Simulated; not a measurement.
# Geometry relaxation, with input and output: CdAu (part 1 of 2)

System: CdAu (P2/m, 6 atoms in the cell).
Method: DFT PBEsol, scalar-relativistic, plane waves, PAW, no spin polarisation.

The structure derives from an entry of the Crystallography Open Database. It belongs to a series of runs on one base structure; here: strain along c alone, the other axes held, atoms relaxed: -2.0 %.

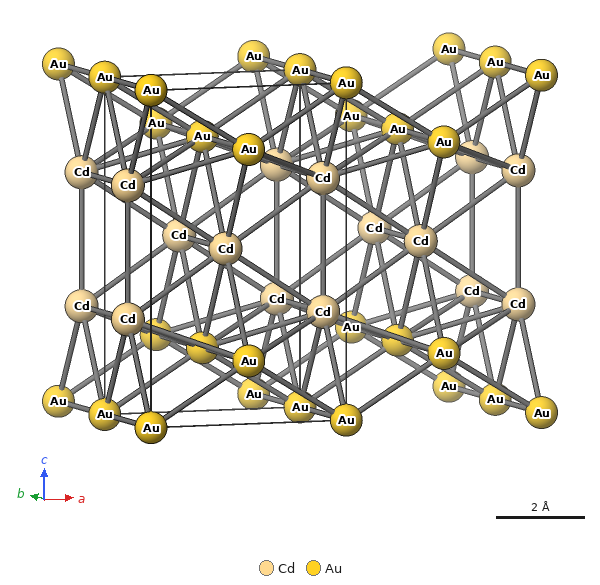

The structure as given in the input (ball-and-stick view of the cell of the calculation, repeated 2 × 2 × 1, seen slightly off an axis). An atom can appear more than once, as a periodic image.

Input
```yaml
crystal:
  lattice:
    - [4.7777608342, 0.0, 9.99365e-05]
    - [0.0, 3.0337240147, 0.0]
    - [-0.0081334565, 0.0, 7.7768685081]
  atoms:
    - { symbol: Cd, position: [0.5, 0.5, 0.5] }
    - { symbol: Cd, position: [0.9998777849, 0.5, 0.6985123309] }
    - { symbol: Cd, position: [0.0001222151, 0.5, 0.3014876691] }
    - { symbol: Au, position: [0.0, 0.0, 0.0] }
    - { symbol: Au, position: [0.5003974221, 0.0, 0.1864911] }
    - { symbol: Au, position: [0.4996025779, 0.0, 0.8135089] }
basis:
  ecutwfc: 420
kpoints:
  mp_grid: { grid: [8, 12, 6] }
hamiltonian:
  xc: pbesol
scf:
  occupations: { method: gaussian, width: 0.1 }
output:
  forces: true
  stress: true
  eigenvalues: true
  write_density: true
  write_potential: true
  elf: true
  volumetric_format: npy
relax:
  adjacent_minimum: "off"
  f_tol: 0.008
  max_steps: 40
```

Machine: 1 thread of Arm Neoverse V1, 24 GiB of memory available, shared host.

Run as:
```bash
dft run input.yaml --threads 1 --pin off --max-ram 2560MiB --backend cpu --events-out ev --progress --plain --runs-dir out
```

The program's output
```
Warning: output.stress: scf.convergence.dr2_threshold = 6.4e-8 eV (the default of a walk held to its f_tol) is looser than the 6e-10 eV advised for a printed stress (1e-10 eV for each atom of the cell: 6). What an SCF threshold leaves in a stress goes as its square root, and in the free energy as the threshold itself, and one threshold admits the most on a small cell: of the crystals measured, under no hybrid functional and no lock of the moments, on runs that ended without the residual-converged pass, on stresses that held no estimate of that error, the worst erred by over 100 MPa in a component at 1e-7 eV an atom and by under 5 at 1e-10. Every solve of this run answers to scf.convergence.dr2_threshold, and the tensor of one is reported: a single SCF on the reported geometry and on this run's grids (its basis.xc_grid and basis.ecutrho_ratio typed), with scf.convergence.dr2_threshold at 6e-10 eV or tighter, prints it and tightens no other solve. Else set scf.convergence.dr2_threshold to 6e-10 eV or tighter. The threshold is an SCF's pass mark: one that does not reach it within its budget of iterations ends unconverged, or closes short of it on a stop that the run arms, and scf.convergence.dr2_threshold's page says what that costs each kind of run
Engine: dft, aarch64-unknown-linux-gnu
Pseudopotentials: kind: paw
Pseudopotential: Cd, paw, valence charge 20, recommended cutoff 420 eV (normal), Cd.paw
Pseudopotential: Au, paw, valence charge 19, recommended cutoff 420 eV (normal), Au.paw
Functional definition: PBEsol
  exchange = pbesol_x
  correlation = pbesol_c
Crystal: 6 atoms, lattice volume = 112.721 Å³
Basis set: ecut = 420 eV, 2169 PW (Γ), exchange–correlation on 64×48×108 points (8 copies of the dense FFT grid, shifted against one another)
Bands: 71, of which v1, the nominal top of the filled ones, is band 59 counted from 1 (58 counted from 0)
Symmetry: 4 space group operations
Space group: P2/m (ITA 10), of the structure as read, at distance tolerance 4.8e-5 Å
k-points: 182 of 576
Non-local potential: Cd, projectors of the file, l = 0: 3, l = 1: 2, l = 2: 2, l = 3: 1
Non-local potential: Au, projectors of the file, l = 0: 3, l = 1: 2, l = 2: 2, l = 3: 1
PAW form: soft (Blöchl's): semilocal exchange-correlation on the pseudo side does not see the compensation charge
PAW frozen core: Cd, regenerated for the run's functional, and the local potential with it (the file was generated under x = pbe(κ = 0.804, μ = 0.2195149727645171), c = pbe(β = 0.06672455060314922))
PAW frozen core: Au, regenerated for the run's functional, and the local potential with it (the file was generated under x = pbe(κ = 0.804, μ = 0.2195149727645171), c = pbe(β = 0.06672455060314922))
PAW one-centre angular grid: Cd, 590 points (default); XC on 64 Gauss nodes
PAW one-centre angular grid: Au, 590 points (default); XC on 64 Gauss nodes
Initial density: superposition of atomic densities (neutral atoms: chi_scale 0, normalization atom), corrected by the library's trained network
Initial wavefunctions: pseudopotential atomic-orbital guess
Functional: x = pbesol(κ = 0.804, μ = 0.12345679012345678), c = pbesol(β = 0.046)
SCF iter   1: F=—  HF=-63573.863870 eV  |F-HF|=—  |Δ(HF+E_count)|=         —  Δρ=6.74e-3  dr2=7.56e-2  ethr=1.77e-3  ⟨swp⟩=5.6  Hψ=42522  notcnv=0  defer=310
preconditioner: auto → Kerker (q_TF=auto, 2.745 Å⁻¹)  [metal: Δε(μ)=0.008 eV  Ē_g=12.287 eV  σ=0.100 eV  W_gap=0.05  n_scr=40 (ndim 8)  ℏωp=29.1 eV  f_vac=0.000  D(μ)=1.75/eV (n_scr^D=10)]
SCF iter   2: F=—  HF=-63573.851528 eV  |F-HF|=—  |Δ(HF+E_count)|=   1.23e-2  Δρ=2.61e-3  dr2=1.74e-2  ethr=6.46e-5  ⟨swp⟩=2.0  Hψ=20405  notcnv=0  defer=392
SCF iter   3: F=—  HF=-63573.848508 eV  |F-HF|=—  |Δ(HF+E_count)|=   3.02e-3  Δρ=8.06e-4  dr2=2.77e-3  ethr=1.49e-5  ⟨swp⟩=2.2  Hψ=16813  notcnv=0  defer=392
SCF iter   4: F=—  HF=-63573.848068 eV  |F-HF|=—  |Δ(HF+E_count)|=   4.40e-4  Δρ=2.19e-4  dr2=2.65e-4  ethr=2.37e-6  ⟨swp⟩=1.9  Hψ=13488  notcnv=0  defer=392
SCF iter   5: F=—  HF=-63573.848001 eV  |F-HF|=—  |Δ(HF+E_count)|=   6.78e-5  Δρ=1.19e-4  dr2=2.97e-5  ethr=2.27e-7  ⟨swp⟩=2.2  Hψ=16789  notcnv=0  defer=392
SCF iter   6: F=—  HF=-63573.847996 eV  |F-HF|=—  |Δ(HF+E_count)|=   4.88e-6  Δρ=4.51e-5  dr2=5.17e-6  ethr=2.54e-8  ⟨swp⟩=2.0  Hψ=18264  notcnv=0  defer=392
SCF iter   7: F=-63573.847995 eV  HF=-63573.847995 eV  |F-HF|=3.00e-7  |Δ(HF+E_count)|=   5.33e-7  Δρ=1.73e-5  dr2=5.36e-7  ethr=1.37e-9  ⟨swp⟩=14.3  Hψ=97662  notcnv=0
SCF 1 converged in 7 iterations: F = -63573.847995 eV  dr2 = 5.36e-7
  greatest PAW one-centre occupation: 1.001 electrons in one spin orbital (limit 2), on the Au atom at site 5 (counted from 0), in its partial waves of l = 0
relax step   1: F+E_penalty+E_count = -63573.84799488 eV  Δ(F+E_penalty+E_count) = +0.000e0 eV  max|allowed force component| = 1.427e-1 eV/Å  Δτ_max = 0.0000 Å  (7 SCF iters, dr2 threshold 1.60e-6 eV, accepted)
Initial density: handed on by an earlier stage of this run
Initial wavefunctions: those handed on with the density
iter 1 solved again at ethr=2.71e-5 eV; its pass at ethr=3.10e-3 eV (dr2=3.17e-2 eV) is discarded
SCF iter   1: F=—  HF=-63573.854843 eV  |F-HF|=—  |Δ(HF+E_count)|=         —  Δρ=3.45e-3  dr2=3.59e-2  ethr=2.71e-5  ⟨swp⟩=1.4  Hψ=37446  notcnv=0  defer=1013
preconditioner: auto → Kerker (q_TF=auto, 2.745 Å⁻¹)  [metal: Δε(μ)=0.009 eV  Ē_g=12.321 eV  σ=0.100 eV  W_gap=0.05  n_scr=40 (ndim 8)  ℏωp=29.1 eV  f_vac=0.000  D(μ)=1.74/eV (n_scr^D=10)]
SCF iter   2: F=—  HF=-63573.850183 eV  |F-HF|=—  |Δ(HF+E_count)|=   4.66e-3  Δρ=1.88e-3  dr2=1.67e-2  ethr=2.71e-5  ⟨swp⟩=1.0  Hψ=11888  notcnv=0  defer=1013
SCF iter   3: F=—  HF=-63573.847444 eV  |F-HF|=—  |Δ(HF+E_count)|=   2.74e-3  Δρ=5.86e-4  dr2=1.24e-3  ethr=1.42e-5  ⟨swp⟩=2.0  Hψ=17284  notcnv=0  defer=1013
SCF iter   4: F=—  HF=-63573.847173 eV  |F-HF|=—  |Δ(HF+E_count)|=   2.71e-4  Δρ=2.29e-4  dr2=2.36e-4  ethr=1.06e-6  ⟨swp⟩=2.0  Hψ=15211  notcnv=0  defer=1013
SCF iter   5: F=—  HF=-63573.847137 eV  |F-HF|=—  |Δ(HF+E_count)|=   3.59e-5  Δρ=8.62e-5  dr2=2.40e-5  ethr=2.02e-7  ⟨swp⟩=2.4  Hψ=17215  notcnv=0  defer=1013
SCF iter   6: F=—  HF=-63573.847134 eV  |F-HF|=—  |Δ(HF+E_count)|=   2.59e-6  Δρ=3.53e-5  dr2=2.25e-6  ethr=2.05e-8  ⟨swp⟩=2.2  Hψ=17285  notcnv=0  defer=1013
SCF iter   7: F=-63573.847134 eV  HF=-63573.847134 eV  |F-HF|=1.07e-7  |Δ(HF+E_count)|=   4.12e-7  Δρ=1.32e-5  dr2=2.06e-7  ethr=1.09e-9  ⟨swp⟩=13.8  Hψ=89116  notcnv=0
SCF 2 converged in 7 iterations: F = -63573.847134 eV  dr2 = 2.06e-7
relax step   2: F+E_penalty+E_count = -63573.84713397 eV  Δ(F+E_penalty+E_count) = +8.609e-4 eV  max|allowed force component| = 1.638e-1 eV/Å  Δτ_max = 0.0403 Å  (7 SCF iters, dr2 threshold 1.27e-6 eV, rejected (line search))
SCF iter   1: F=—  HF=-63573.852569 eV  |F-HF|=—  |Δ(HF+E_count)|=         —  Δρ=1.80e-3  dr2=8.14e-3  ethr=8.77e-5  ⟨swp⟩=3.0  Hψ=22620  notcnv=0  defer=1036
preconditioner: auto → Kerker (q_TF=auto, 2.745 Å⁻¹)  [metal: Δε(μ)=0.024 eV  Ē_g=12.336 eV  σ=0.100 eV  W_gap=0.13  n_scr=40 (ndim 8)  ℏωp=29.1 eV  f_vac=0.000  D(μ)=1.79/eV (n_scr^D=10)]
SCF iter   2: F=—  HF=-63573.851463 eV  |F-HF|=—  |Δ(HF+E_count)|=   1.11e-3  Δρ=9.68e-4  dr2=3.45e-3  ethr=6.96e-6  ⟨swp⟩=1.0  Hψ=14924  notcnv=0  defer=1036
SCF iter   3: F=—  HF=-63573.850826 eV  |F-HF|=—  |Δ(HF+E_count)|=   6.37e-4  Δρ=2.73e-4  dr2=3.30e-4  ethr=2.95e-6  ⟨swp⟩=2.1  Hψ=17318  notcnv=0  defer=1036
SCF iter   4: F=—  HF=-63573.850776 eV  |F-HF|=—  |Δ(HF+E_count)|=   5.01e-5  Δρ=1.17e-4  dr2=5.73e-5  ethr=2.82e-7  ⟨swp⟩=1.7  Hψ=12156  notcnv=0  defer=1036
SCF iter   5: F=—  HF=-63573.850732 eV  |F-HF|=—  |Δ(HF+E_count)|=   4.38e-5  Δρ=4.90e-5  dr2=8.45e-6  ethr=4.90e-8  ⟨swp⟩=2.1  Hψ=16020  notcnv=0  defer=1036
SCF iter   6: F=—  HF=-63573.850731 eV  |F-HF|=—  |Δ(HF+E_count)|=   8.52e-7  Δρ=1.70e-5  dr2=5.87e-7  ethr=7.22e-9  ⟨swp⟩=2.0  Hψ=15585  notcnv=0  defer=1036
SCF iter   7: F=-63573.850731 eV  HF=-63573.850731 eV  |F-HF|=4.56e-8  |Δ(HF+E_count)|=   8.59e-8  Δρ=8.26e-6  dr2=8.31e-8  ethr=8.55e-11  ⟨swp⟩=13.9  Hψ=84308  notcnv=0
SCF 3 converged in 7 iterations: F = -63573.850731 eV  dr2 = 8.31e-8
relax step   3: F+E_penalty+E_count = -63573.85073082 eV  Δ(F+E_penalty+E_count) = -2.736e-3 eV  max|allowed force component| = 1.882e-3 eV/Å  Δτ_max = 0.0191 Å  (7 SCF iters, dr2 threshold 1.00e-7 eV, accepted)
iter 1 solved again at ethr=7.05e-11 eV; its pass at ethr=3.10e-3 eV (dr2=8.25e-8 eV) is discarded
SCF iter   1: F=—  HF=-63573.850763 eV  |F-HF|=—  |Δ(HF+E_count)|=         —  Δρ=8.25e-6  dr2=8.25e-8  ethr=7.05e-11  ⟨swp⟩=1.0  Hψ=31304  notcnv=0
preconditioner: auto → Kerker (q_TF=auto, 2.745 Å⁻¹)  [metal: Δε(μ)=0.015 eV  Ē_g=12.328 eV  σ=0.100 eV  W_gap=0.08  n_scr=40 (ndim 8)  ℏωp=29.1 eV  f_vac=0.000  D(μ)=1.77/eV (n_scr^D=10)]
SCF iter   2: F=-63573.850731 eV  HF=-63573.850731 eV  |F-HF|=1.34e-8  |Δ(HF+E_count)|=   3.18e-5  Δρ=4.24e-6  dr2=3.39e-8  ethr=5.47e-11  ⟨swp⟩=6.0  Hψ=71466  notcnv=0
SCF 4 converged in 2 iterations: F = -63573.850731 eV  dr2 = 3.39e-8
relax step   4: F+E_penalty+E_count = -63573.85073084 eV  Δ(F+E_penalty+E_count) = -2.028e-8 eV  max|allowed force component| = 1.865e-3 eV/Å  Δτ_max = 0.0000 Å  (2 SCF iters, accepted)
```

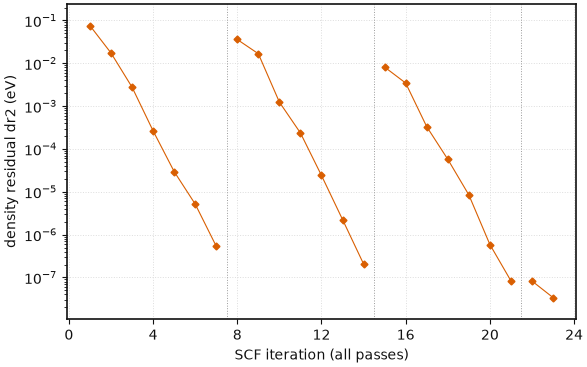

Convergence of the self-consistent field: density residual dr2 against the SCF iteration. The dotted lines part the SCF passes of the relaxation: geometry steps, rejected trials and re-solves on a re-selected basis. The passes take 7, 7, 7 and 2 iterations.

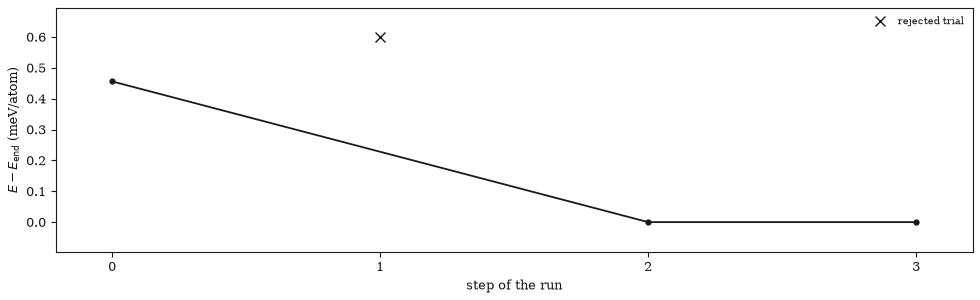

Progress of the relaxation, step by step (the first geometry is step 0 here and step 1 in the log).

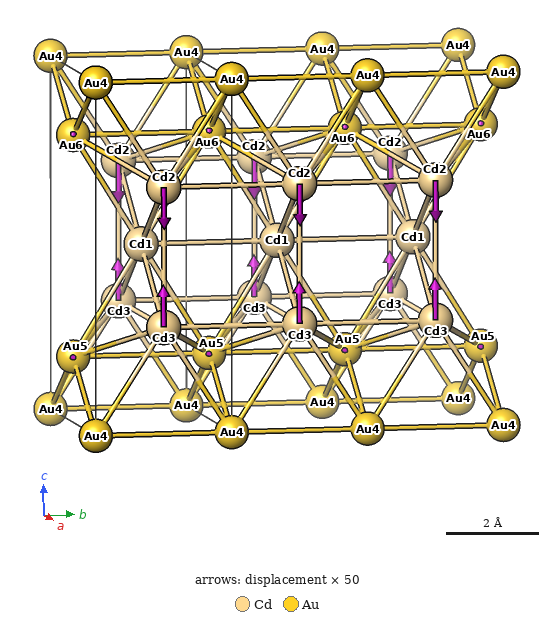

The starting structure with the displacements as pink arrows, magnified 50 times (ball-and-stick view of the cell of the calculation, repeated 1 × 3 × 1, seen slightly off an axis). Over 3 geometry steps the energy falls by 0.5 meV per atom. The largest force component goes from 0.14 to 0.0019 eV/Å. The line search rejected the trial step at point 1 (counted from 0) and went back. The largest moves, 0.019 Å, are those of Cd2 and Cd3. By element the largest moves are Cd 0.019 Å, Au 0.002 Å. The cell stays as it was. Distances before and after: Cd2–Cd3 3.088 → 3.050 Å, Cd2–Au4 2.793 → 2.809 Å, Cd1–Cd2 2.846 → 2.835 Å, Cd2–Au6 2.966 → 2.973 Å. The space group stays P2/m (No. 10). (Atoms are counted from 1 in the order of the input.)

Timing: the PBEsol relaxation behind this (6 atoms in its input) took 5.8 min (wall time) on one thread of Arm Neoverse V1. The machine was shared, so the time is rough. The program was a development build.
